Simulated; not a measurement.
**Single-point calculation, with input and output: C3H3ClMgO2**

System: C3H3ClMgO2.
Method: UKS rPW86-PBE-d3bj/aug-cc-pVTZ.

The geometry was changed on purpose from one at this level: PBE0-D4/def2-TZVP.

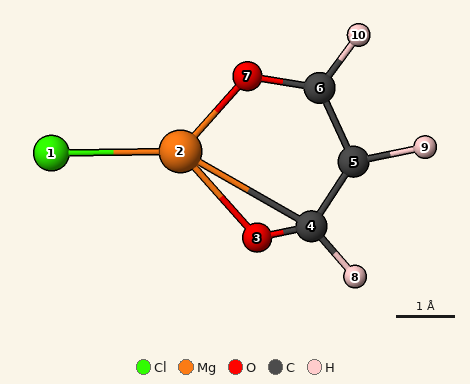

Fig. 1: The input geometry (ball-and-stick view, seen on its broad side; atoms are numbered from 1 in the order of the input). Sticks mark near contacts.

The input:
```yaml
crystal:
  periodic: [false, false, false]
  atoms:
    - {symbol: Cl, position_ang: [1.619958, -3.731162, -0.657640]}
    - {symbol: Mg, position_ang: [0.717851, -1.642370, -0.428470]}
    - {symbol: O, position_ang: [-0.911560, -1.023040, 0.587781]}
    - {symbol: C, position_ang: [-1.135139, -0.070449, 0.613790]}
    - {symbol: C, position_ang: [-0.397501, 1.053209, 0.402430]}
    - {symbol: C, position_ang: [0.748146, 1.033549, -0.443298]}
    - {symbol: O, position_ang: [1.347239, -0.039410, -0.799270]}
    - {symbol: H, position_ang: [-2.037794, 0.270033, 1.268370]}
    - {symbol: H, position_ang: [-0.797897, 2.312324, 0.278405]}
    - {symbol: H, position_ang: [1.192492, 2.036373, -0.809089]}
basis:
  gaussian: {orbitals: aug-cc-pVTZ, point_charges: [{charge: 0.50, position_ang: [6.294, -0.175, 0.890]}]}
magnetization: {spin_polarized: true, initial_magnetization: 0}
hamiltonian: {xc: {name: rPW86-PBE}, dispersion: d3bj}
scf: {lower_state_search: light}
```

Hardware: 4 threads of Arm Neoverse V1, 23 GiB of memory available, shared host.

Launched with:
```bash
dft run in.yaml --threads 4 --pin off --events-out ev --progress --plain --max-ram 11315MiB
```

The program's output:
```
Functional definition: rPW86-PBE
  name "rPW86-PBE"
  cite "Murray, Lee & Langreth, J. Chem. Theory Comput. 5, 2754 (2009) doi:10.1021/ct900365q"
  cite "Perdew, Burke & Ernzerhof, Phys. Rev. Lett. 77, 3865 (1996) doi:10.1103/PhysRevLett.77.3865"
  parent pbe
  exchange = rpw86_x
  correlation = pbe_c
1913 factors; their error is unknown
mean field evaluation 1: about -25234.6943 eV, gradient 7.0e1 eV
mean field evaluation 2: about -25140.5313 eV, gradient 1.4e2 eV
mean field evaluation 4: about -25251.3837 eV, gradient 2.2e1 eV
mean field evaluation 8: about -25253.5993 eV, gradient 3.2e-1 eV
mean field evaluation 16: about -25253.5206 eV, gradient 4.4e-3 eV
mean field -25253.52054888 eV, -928.0497627203 hartree, gradient 8.0e-6 eV, S^2 0.000000; 0 other end points of the search recorded, 0 dependent functions left out
reference -25253.52071599 eV, -928.0497688615 hartree; 33, 33 occupied and 366, 366 virtual orbitals, 1913 factors
Total energy: -25253.77031485 eV, -928.0589414505 hartree
```

Key numbers:

| quantity | value |
| --- | --- |
| outcome | converged |
| total energy | −25253.7703 eV |
| mean-field energy | −25253.5207 eV |
| dispersion energy | −0.2496 eV |
| SCF solution under orbital rotations | stable |
| wall time | 40 s (CPU time 2.6 min) |
| peak memory | 1.2 GiB |
